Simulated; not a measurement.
# Geometry relaxation of C$_{4}$Si$_{2}$ (charge +1)

- system: C$_{4}$Si$_{2}$, charge +1, multiplicity 2
- method: UKS PBE-D4/def2-SVP

The geometry: GFN2-xTB start. Figures and captions count atoms from 1; the log counts them from 0 in places.

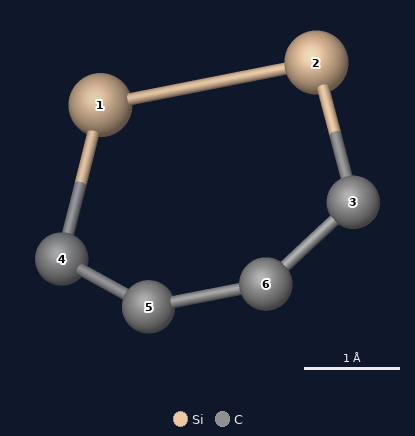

**Figure 1.** The input geometry (ball-and-stick view, seen at a tilt; atoms are numbered from 1 in the order of the input).

Results in brief

- outcome: converged
- total energy: −19868.8873 eV
- mean-field energy: −19868.7103 eV
- dispersion energy: −0.1770 eV
- ⟨S²⟩: 0.756
- HOMO (either spin): −9.67 eV
- LUMO (either spin): −9.53 eV
- largest force (length of the vector) at the end: 0.002 eV/Å
- hardware: 4 threads of Arm Neoverse V2, 23 GiB of memory available, shared host
- wall time: 19 s (CPU time 67 s)
- peak memory: 0.18 GiB

Input
```yaml
crystal:
  periodic: [false, false, false]
  atoms:
    - {symbol: Si, position_ang: [-0.541630, 1.810900, 0.000400]}
    - {symbol: Si, position_ang: [1.706840, 0.818700, 0.065650]}
    - {symbol: C, position_ang: [1.381290, -0.970530, 0.030660]}
    - {symbol: C, position_ang: [-1.649200, 0.368970, -0.046140]}
    - {symbol: C, position_ang: [-1.058100, -0.744620, -0.040840]}
    - {symbol: C, position_ang: [0.160810, -1.283420, -0.009720]}
basis:
  gaussian: {orbitals: def2-SVP}
total_charge: 1
magnetization: {spin_polarized: true, initial_magnetization: 1}
hamiltonian: {xc: pbe, dispersion: d4}
scf: {lower_state_search: "off"}
output: {orbitals: {seedname: orbitals}}
relax: {f_tol: 0.02, max_steps: 100}
```

Launched with:
```bash
dft run in.yaml --threads 4 --pin off --events-out ev --progress --plain --max-ram 8704MiB
```

Log
```
Functional definition: PBE
  name "PBE"
  cite "Perdew, Burke & Ernzerhof, Phys. Rev. Lett. 77, 3865 (1996) doi:10.1103/PhysRevLett.77.3865"
  parent pbe
  parameter kappa = 0.804
  parameter beta = 0.06672455060314922
  exchange = pbe_x(kappa = kappa, mu = beta*pi^2/3)
  correlation = pbe_c(beta = beta)
these checks for a lower state are left out or cut short: stability, starts, cluster_reference, orbital_swaps, neighbouring_geometries, increment
1024 factors; their error is unknown
mean field evaluation 1: about -19796.6906 eV, gradient 8.7e1 eV
mean field evaluation 2: about -18894.0418 eV, gradient 2.8e2 eV
mean field evaluation 4: about -19861.5550 eV, gradient 2.9e1 eV
mean field evaluation 8: about -19865.5042 eV, gradient 9.2e0 eV
mean field evaluation 16: about -19866.0620 eV, gradient 1.7e-3 eV
mean field evaluation 32: about -19866.0620 eV, gradient 1.0e-5 eV
mean field -19866.06196423 eV, -730.0643114852 hartree, gradient 5.0e-6 eV, S^2 0.757936; 0 other end points of the search recorded, 0 dependent functions left out
the calculation of the forces begins
reference -19866.06199251 eV, -730.0643125245 hartree; 26, 25 occupied and 66, 67 virtual orbitals, 1024 factors
relax step   1: F+E_penalty+E_count = -19866.33021196 eV  Δ(F+E_penalty+E_count) = +0.000e0 eV  max|allowed force component| = 1.702e0 eV/Å  Δτ_max = 0.0000 Å  (29 SCF iters, accepted)
these checks for a lower state are left out or cut short: stability, starts, cluster_reference, orbital_swaps, neighbouring_geometries, increment
1024 factors; their error is unknown
mean field -19866.43992080 eV, -730.0782011327 hartree, gradient 5.5e-6 eV, S^2 0.757836; 0 other end points of the search recorded, 0 dependent functions left out
[... from here on the field's lines of each further geometry are left out, up to the last ...]
relax step   2: F+E_penalty+E_count = -19866.70378713 eV  Δ(F+E_penalty+E_count) = -3.736e-1 eV  max|allowed force component| = 7.312e-1 eV/Å  Δτ_max = 0.1115 Å  (26 SCF iters, accepted)
relax step   3: F+E_penalty+E_count = -19866.81934797 eV  Δ(F+E_penalty+E_count) = -1.156e-1 eV  max|allowed force component| = 5.187e-1 eV/Å  Δτ_max = 0.0483 Å  (25 SCF iters, accepted)
relax step   4: F+E_penalty+E_count = -19866.97930496 eV  Δ(F+E_penalty+E_count) = -1.600e-1 eV  max|allowed force component| = 5.164e-1 eV/Å  Δτ_max = 0.1619 Å  (30 SCF iters, accepted)
relax step   5: F+E_penalty+E_count = -19867.13521334 eV  Δ(F+E_penalty+E_count) = -1.559e-1 eV  max|allowed force component| = 5.363e-1 eV/Å  Δτ_max = 0.1952 Å  (29 SCF iters, accepted)
relax step   6: F+E_penalty+E_count = -19867.32035120 eV  Δ(F+E_penalty+E_count) = -1.851e-1 eV  max|allowed force component| = 5.581e-1 eV/Å  Δτ_max = 0.1986 Å  (29 SCF iters, accepted)
relax step   7: F+E_penalty+E_count = -19867.51866531 eV  Δ(F+E_penalty+E_count) = -1.983e-1 eV  max|allowed force component| = 5.563e-1 eV/Å  Δτ_max = 0.1976 Å  (28 SCF iters, accepted)
relax step   8: F+E_penalty+E_count = -19867.72016654 eV  Δ(F+E_penalty+E_count) = -2.015e-1 eV  max|allowed force component| = 4.986e-1 eV/Å  Δτ_max = 0.1937 Å  (29 SCF iters, accepted)
relax step   9: F+E_penalty+E_count = -19867.90601217 eV  Δ(F+E_penalty+E_count) = -1.858e-1 eV  max|allowed force component| = 4.630e-1 eV/Å  Δτ_max = 0.1950 Å  (29 SCF iters, accepted)
relax step  10: F+E_penalty+E_count = -19868.07753150 eV  Δ(F+E_penalty+E_count) = -1.715e-1 eV  max|allowed force component| = 4.727e-1 eV/Å  Δτ_max = 0.1954 Å  (29 SCF iters, accepted)
relax step  11: F+E_penalty+E_count = -19868.23734491 eV  Δ(F+E_penalty+E_count) = -1.598e-1 eV  max|allowed force component| = 4.392e-1 eV/Å  Δτ_max = 0.2000 Å  (29 SCF iters, accepted)
relax step  12: F+E_penalty+E_count = -19868.38548169 eV  Δ(F+E_penalty+E_count) = -1.481e-1 eV  max|allowed force component| = 3.822e-1 eV/Å  Δτ_max = 0.2000 Å  (29 SCF iters, accepted)
relax step  13: F+E_penalty+E_count = -19868.51678976 eV  Δ(F+E_penalty+E_count) = -1.313e-1 eV  max|allowed force component| = 3.155e-1 eV/Å  Δτ_max = 0.2000 Å  (33 SCF iters, accepted)
relax step  14: F+E_penalty+E_count = -19868.62210021 eV  Δ(F+E_penalty+E_count) = -1.053e-1 eV  max|allowed force component| = 4.781e-1 eV/Å  Δτ_max = 0.2000 Å  (33 SCF iters, accepted)
relax step  15: F+E_penalty+E_count = -19868.72393321 eV  Δ(F+E_penalty+E_count) = -1.018e-1 eV  max|allowed force component| = 3.242e-1 eV/Å  Δτ_max = 0.2000 Å  (34 SCF iters, accepted)
relax step  16: F+E_penalty+E_count = -19868.80299262 eV  Δ(F+E_penalty+E_count) = -7.906e-2 eV  max|allowed force component| = 2.187e-1 eV/Å  Δτ_max = 0.2000 Å  (38 SCF iters, accepted)
relax step  17: F+E_penalty+E_count = -19868.85691659 eV  Δ(F+E_penalty+E_count) = -5.392e-2 eV  max|allowed force component| = 1.822e-1 eV/Å  Δτ_max = 0.2000 Å  (40 SCF iters, accepted)
relax step  18: F+E_penalty+E_count = -19868.88415487 eV  Δ(F+E_penalty+E_count) = -2.724e-2 eV  max|allowed force component| = 3.690e-1 eV/Å  Δτ_max = 0.2000 Å  (66 SCF iters, accepted)
the calculation of the forces begins
reference -19868.70958574 eV, -730.1616097810 hartree; 26, 25 occupied and 66, 67 virtual orbitals, 1024 factors
relax step  19: F+E_penalty+E_count = -19868.88631396 eV  Δ(F+E_penalty+E_count) = -2.159e-3 eV  max|allowed force component| = 2.418e-1 eV/Å  Δτ_max = 0.0593 Å  (25 SCF iters, accepted)
these checks for a lower state are left out or cut short: stability, starts, cluster_reference, orbital_swaps, neighbouring_geometries, increment
1024 factors; their error is unknown
mean field -19868.71026582 eV, -730.1616347732 hartree, gradient 1.5e-6 eV, S^2 0.756335; 0 other end points of the search recorded, 0 dependent functions left out
the calculation of the forces begins
reference -19868.71030317 eV, -730.1616361459 hartree; 26, 25 occupied and 66, 67 virtual orbitals, 1024 factors
relax step  20: F+E_penalty+E_count = -19868.88725731 eV  Δ(F+E_penalty+E_count) = -9.434e-4 eV  max|allowed force component| = 2.273e-3 eV/Å  Δτ_max = 0.0106 Å  (24 SCF iters, accepted)
```

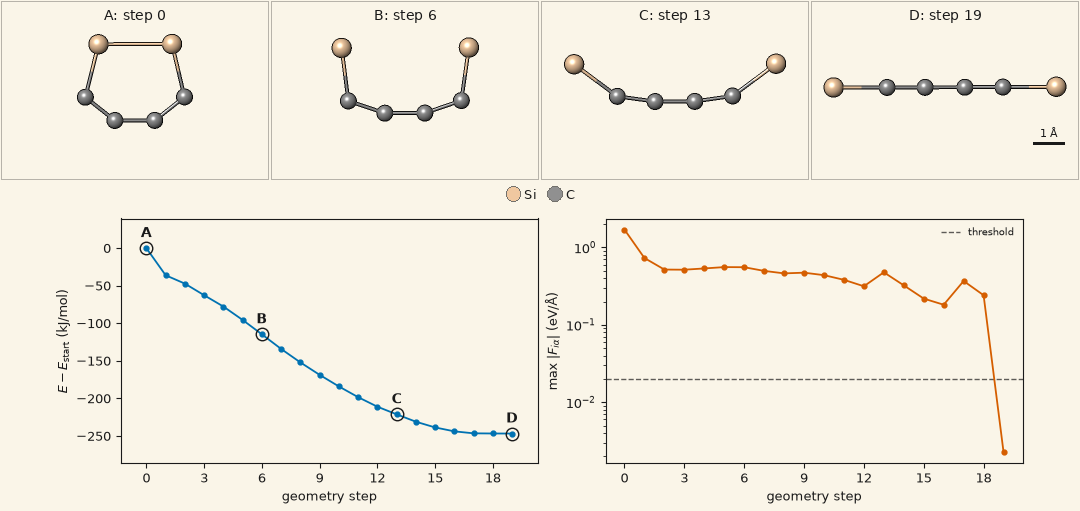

**Figure 2.** Frames of the relaxation (ball-and-stick view, seen on its broad side) above the curves, on which the letters mark them (the first geometry is step 0 here and step 1 in the log).

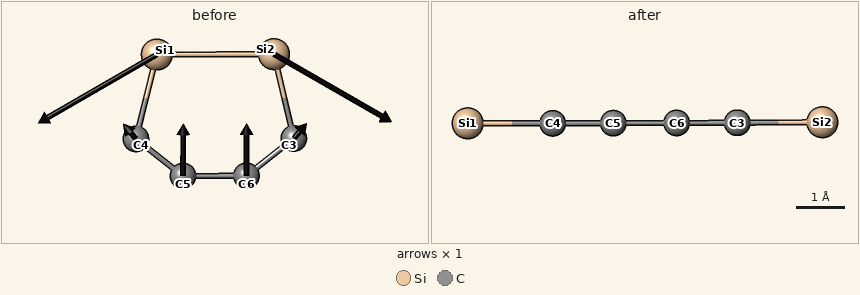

**Figure 3.** Before (left) and after (right) the relaxation, at one scale (ball-and-stick view, seen on its broad side). The black arrows give the displacements, at true length. The energy falls by 246.7 kJ/mol in 19 geometry steps. The largest force component goes from 1.7 to 0.0023 eV/Å. The largest moves after the best rigid fit, 2.88 Å, are those of Si1 and Si2. Largest moves by element: Si 2.88 Å, C 1.11 Å. Among the contacts that change: Si1–Si2 2.459 → 7.444 Å, Si1–C4 1.819 → 1.786 Å, C3–C6 1.261 → 1.272 Å, C5–C6 1.333 → 1.329 Å. Bonds break: Si1–Si2 (2.46 → 7.44 Å). Among the angles that change: Si1–C4–C5 114.5° → 179.9°, Si2–C3–C6 114.7° → 179.9°, C3–C6–C5 141.8° → 180.0°. (Atoms are counted from 1 in the order of the input.)

```
Total energy: -19868.88729466 eV, -730.1681404634 hartree
Atom 0 at    -3.402373     1.506776    -0.091640 Å, force     0.000431    -0.001274    -0.000022 eV/Å
Atom 1 at     3.405386    -1.499946     0.091815 Å, force    -0.001181    -0.000583    -0.000027 eV/Å
Atom 2 at     1.770110    -0.783351     0.047709 Å, force     0.002273    -0.000142     0.000039 eV/Å
Atom 3 at    -1.771264     0.780725    -0.047780 Å, force    -0.001625     0.001539     0.000039 eV/Å
Atom 4 at    -0.608416     0.266204    -0.016424 Å, force    -0.001568     0.000943    -0.000104 eV/Å
Atom 5 at     0.606567    -0.270408     0.016330 Å, force     0.001670    -0.000483     0.000075 eV/Å
Dipole moment:     0.000702     0.001600     0.000042 e Å
Checks for a lower state left out: stability, starts, cluster_reference, orbital_swaps, neighbouring_geometries, increment
```

Trajectory as extended XYZ (Å, eV, eV/Å), 20 frames, from step=1 to step=20
```
6
Properties=species:S:1:pos:R:3:forces:R:3 step=1 energy=-19866.33021
Si   -0.5416    1.8109    0.0004   -1.7018   0.1369  -0.0528
Si    1.7068    0.8187    0.0657    1.2507  -1.1610   0.0270
C     1.3813   -0.9705    0.0307    1.4792   0.0079   0.0464
C    -1.6492    0.3690   -0.0461   -0.9895   1.0911  -0.0183
C    -1.0581   -0.7446   -0.0408   -1.0109   0.4080  -0.0294
C     0.1608   -1.2834   -0.0097    0.9723  -0.4830   0.0271
6
Properties=species:S:1:pos:R:3:forces:R:3 step=2 energy=-19866.70379
Si   -0.6486    1.8408   -0.0018   -0.7312  -0.0920  -0.0223
Si    1.8016    0.7600    0.0671    0.4260  -0.6005   0.0050
C     1.4347   -1.0088    0.0326    0.3734  -0.1754   0.0115
C    -1.7138    0.3825   -0.0485   -0.3849   0.1572  -0.0119
C    -1.0607   -0.7116   -0.0410    0.3693   0.2664   0.0140
C     0.1868   -1.2630   -0.0084   -0.0524   0.4443   0.0037
6
Properties=species:S:1:pos:R:3:forces:R:3 step=3 energy=-19866.81935
Si   -0.6952    1.8308   -0.0023   -0.5187   0.0620  -0.0150
Si    1.8276    0.7194    0.0664    0.3966  -0.3376   0.0081
C     1.4632   -1.0436    0.0339    0.4105  -0.1121   0.0126
C    -1.7599    0.3798   -0.0508   -0.3643   0.2316  -0.0097
C    -1.0390   -0.6689   -0.0401    0.2805  -0.0243   0.0093
C     0.2033   -1.2176   -0.0071   -0.2045   0.1805  -0.0053
6
Properties=species:S:1:pos:R:3:forces:R:3 step=4 energy=-19866.97931
Si   -0.8493    1.8755   -0.0061   -0.5164  -0.0940  -0.0171
Si    1.9663    0.6362    0.0693    0.2728  -0.4516   0.0034
C     1.5060   -1.1113    0.0350   -0.1909   0.3151  -0.0022
C    -1.8403    0.3654   -0.0539    0.3679   0.0534   0.0120
C    -1.0071   -0.6109   -0.0385   -0.3159   0.2480  -0.0071
C     0.2243   -1.1549   -0.0057    0.3826  -0.0708   0.0112
6
Properties=species:S:1:pos:R:3:forces:R:3 step=5 energy=-19867.13521
Si   -1.0320    1.9442   -0.0110   -0.5363  -0.1019  -0.0181
Si    2.1394    0.5467    0.0736    0.2809  -0.4665   0.0037
C     1.5161   -1.1392    0.0352    0.0888   0.3168   0.0062
C    -1.8678    0.3532   -0.0551    0.1775   0.2766   0.0089
C    -0.9923   -0.5809   -0.0377   -0.0066  -0.0135  -0.0008
C     0.2366   -1.1241   -0.0050   -0.0044  -0.0115   0.0001
6
Properties=species:S:1:pos:R:3:forces:R:3 step=6 energy=-19867.32035
Si   -1.2201    2.0075   -0.0163   -0.5581  -0.0552  -0.0182
Si    2.3121    0.4498    0.0781    0.3314  -0.4495   0.0054
C     1.5317   -1.1599    0.0355   -0.2546   0.2832  -0.0051
C    -1.8937    0.3502   -0.0559    0.3918  -0.0018   0.0127
C    -0.9786   -0.5526   -0.0369   -0.0884   0.1677  -0.0019
C     0.2486   -1.0950   -0.0044    0.1780   0.0556   0.0071
6
Properties=species:S:1:pos:R:3:forces:R:3 step=7 energy=-19867.51866
Si   -1.4098    2.0625   -0.0218   -0.5563  -0.0803  -0.0184
Si    2.4798    0.3462    0.0823    0.3117  -0.4646   0.0046
C     1.5427   -1.1745    0.0357   -0.3552   0.3208  -0.0080
C    -1.9118    0.3480   -0.0565    0.4887  -0.0495   0.0153
C    -0.9624   -0.5207   -0.0360   -0.1889   0.2404  -0.0046
C     0.2615   -1.0615   -0.0036    0.3000   0.0332   0.0111
6
Properties=species:S:1:pos:R:3:forces:R:3 step=8 energy=-19867.72017
Si   -1.5986    2.1054   -0.0273   -0.4986   0.0079  -0.0157
Si    2.6377    0.2352    0.0861    0.3374  -0.3640   0.0066
C     1.5463   -1.1706    0.0359   -0.1177   0.1908  -0.0020
C    -1.9110    0.3530   -0.0565    0.2254   0.0410   0.0079
C    -0.9475   -0.4921   -0.0353   -0.0780   0.1047  -0.0024
C     0.2730   -1.0309   -0.0029    0.1315   0.0195   0.0055
6
Properties=species:S:1:pos:R:3:forces:R:3 step=9 energy=-19867.90601
Si   -1.7892    2.1462   -0.0329   -0.4630  -0.1718  -0.0165
Si    2.7948    0.1214    0.0898    0.1847  -0.4536   0.0008
C     1.5516   -1.1603    0.0362    0.1285   0.2523   0.0066
C    -1.9062    0.3636   -0.0563    0.1047   0.2697   0.0065
C    -0.9345   -0.4669   -0.0346   -0.0550   0.0847  -0.0015
C     0.2834   -1.0040   -0.0022    0.1000   0.0187   0.0041
6
Properties=species:S:1:pos:R:3:forces:R:3 step=10 energy=-19868.07753
Si   -1.9829    2.1704   -0.0388   -0.3911  -0.2777  -0.0154
Si    2.9421   -0.0054    0.0931    0.0579  -0.4727  -0.0035
C     1.5639   -1.1466    0.0367    0.1461   0.2832   0.0077
C    -1.9036    0.3819   -0.0559    0.1149   0.3021   0.0070
C    -0.9182   -0.4318   -0.0337   -0.0728   0.1303  -0.0013
C     0.2989   -0.9685   -0.0013    0.1450   0.0348   0.0054
6
Properties=species:S:1:pos:R:3:forces:R:3 step=11 energy=-19868.23735
Si   -2.1828    2.1699   -0.0455   -0.3212  -0.3023  -0.0130
Si    3.0755   -0.1533    0.0960   -0.0084  -0.4392  -0.0057
C     1.5841   -1.1437    0.0369    0.0292   0.3467   0.0054
C    -1.9145    0.3989   -0.0556    0.2418   0.2556   0.0098
C    -0.8903   -0.3672   -0.0320   -0.0635   0.1103  -0.0013
C     0.3281   -0.9045    0.0001    0.1221   0.0289   0.0047
6
Properties=species:S:1:pos:R:3:forces:R:3 step=12 energy=-19868.38548
Si   -2.3821    2.1543   -0.0519   -0.2483  -0.2863  -0.0105
Si    3.1983   -0.3108    0.0981   -0.0602  -0.3822  -0.0066
C     1.6006   -1.1191    0.0378    0.0974   0.3041   0.0071
C    -1.9073    0.4278   -0.0551    0.1667   0.2623   0.0075
C    -0.8631   -0.3078   -0.0305   -0.0715   0.0922  -0.0016
C     0.3537   -0.8443    0.0016    0.1160   0.0099   0.0042
6
Properties=species:S:1:pos:R:3:forces:R:3 step=13 energy=-19868.51679
Si   -2.5789    2.1196   -0.0611   -0.1782  -0.2690  -0.0056
Si    3.3038   -0.4791    0.1026   -0.0888  -0.3155  -0.0117
C     1.6207   -1.0878    0.0335    0.1168   0.2538   0.0179
C    -1.8965    0.4642   -0.0519    0.1137   0.2493   0.0072
C    -0.8327   -0.2401   -0.0256   -0.0465   0.0690  -0.0106
C     0.3836   -0.7768    0.0025    0.0830   0.0125   0.0028
6
Properties=species:S:1:pos:R:3:forces:R:3 step=14 energy=-19868.62210
Si   -2.7731    2.0722   -0.0670    0.0184  -0.4781  -0.0019
Si    3.3988   -0.6544    0.1027   -0.3594  -0.3063  -0.0190
C     1.6419   -1.0514    0.0367    0.3135   0.2787   0.0210
C    -1.8834    0.5044   -0.0519   -0.0064   0.4250   0.0034
C    -0.7995   -0.1673   -0.0251   -0.1601   0.1190  -0.0093
C     0.4153   -0.7034    0.0046    0.1941  -0.0383   0.0058
6
Properties=species:S:1:pos:R:3:forces:R:3 step=15 energy=-19868.72393
Si   -2.9529    1.9852   -0.0754    0.0276  -0.3242   0.0028
Si    3.4558   -0.8461    0.1041   -0.2543  -0.1966  -0.0166
C     1.6676   -1.0032    0.0357    0.2276   0.1854   0.0219
C    -1.8652    0.5556   -0.0479   -0.0171   0.2972  -0.0057
C    -0.7599   -0.0779   -0.0225   -0.1265   0.0785  -0.0029
C     0.4547   -0.6137    0.0060    0.1426  -0.0403   0.0005
6
Properties=species:S:1:pos:R:3:forces:R:3 step=16 energy=-19868.80299
Si   -3.1193    1.8745   -0.0812    0.0420  -0.2187   0.0031
Si    3.4861   -1.0437    0.1021   -0.1884  -0.1155  -0.0116
C     1.6967   -0.9461    0.0390    0.1643   0.1168   0.0151
C    -1.8426    0.6157   -0.0475   -0.0255   0.2031  -0.0062
C    -0.7187    0.0182   -0.0210    0.0160   0.0015   0.0016
C     0.4979   -0.5186    0.0086   -0.0083   0.0128  -0.0020
6
Properties=species:S:1:pos:R:3:forces:R:3 step=17 energy=-19868.85692
Si   -3.2637    1.7361   -0.0841    0.0884  -0.1590  -0.0001
Si    3.4811   -1.2432    0.0964   -0.1759  -0.0417  -0.0048
C     1.7259   -0.8824    0.0465    0.1040   0.0779   0.0010
C    -1.8149    0.6809   -0.0514   -0.0101   0.1289   0.0038
C    -0.6709    0.1222   -0.0203   -0.1822   0.0761  -0.0073
C     0.5425   -0.4135    0.0129    0.1758  -0.0823   0.0073
6
Properties=species:S:1:pos:R:3:forces:R:3 step=18 energy=-19868.88415
Si   -3.3716    1.5678   -0.0904   -0.0019  -0.0207   0.0004
Si    3.4298   -1.4361    0.0938   -0.0147  -0.0150  -0.0014
C     1.7582   -0.8065    0.0462    0.2107  -0.0742   0.0084
C    -1.7804    0.7563   -0.0475   -0.2088   0.1115  -0.0075
C    -0.6273    0.2284   -0.0174    0.3690  -0.1607   0.0126
C     0.5913   -0.3098    0.0154   -0.3544   0.1592  -0.0125
6
Properties=species:S:1:pos:R:3:forces:R:3 step=19 energy=-19868.88631
Si   -3.4028    1.5174   -0.0914    0.0513  -0.0281   0.0012
Si    3.4134   -1.4930    0.0921   -0.0526   0.0178  -0.0013
C     1.7706   -0.7889    0.0479   -0.1433   0.0724  -0.0045
C    -1.7757    0.7775   -0.0481    0.1684  -0.0654   0.0052
C    -0.6098    0.2616   -0.0165   -0.2418   0.1033  -0.0073
C     0.6043   -0.2746    0.0162    0.2180  -0.1000   0.0067
6
Properties=species:S:1:pos:R:3:forces:R:3 step=20 energy=-19868.88726
Si   -3.4024    1.5068   -0.0916    0.0004  -0.0013   0.0000
Si    3.4054   -1.4999    0.0918   -0.0012  -0.0006   0.0000
C     1.7701   -0.7834    0.0477    0.0023  -0.0001   0.0000
C    -1.7713    0.7807   -0.0478   -0.0016   0.0015   0.0000
C    -0.6084    0.2662   -0.0164   -0.0016   0.0009  -0.0001
C     0.6066   -0.2704    0.0163    0.0017  -0.0005   0.0001
```

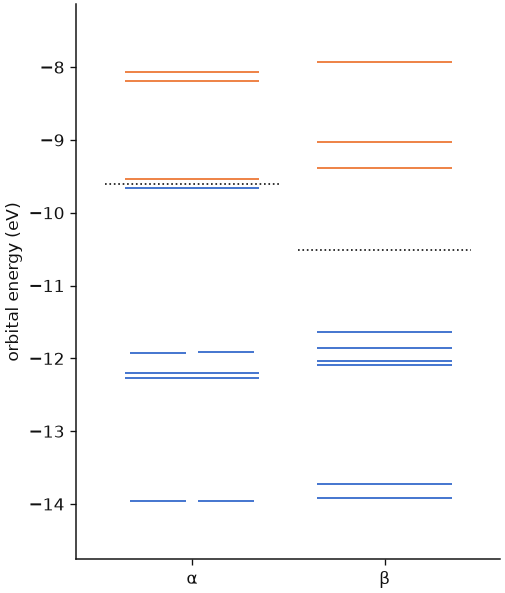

**Figure 4.** Orbital energies near the frontier for α and β spins; the dotted line parts filled from empty levels, and levels within 0.02 eV of each other stand side by side. α: highest filled −9.67 eV, lowest empty −9.53 eV, 0.14 eV apart; β: highest filled −11.64 eV, lowest empty −9.39 eV, 2.25 eV apart.
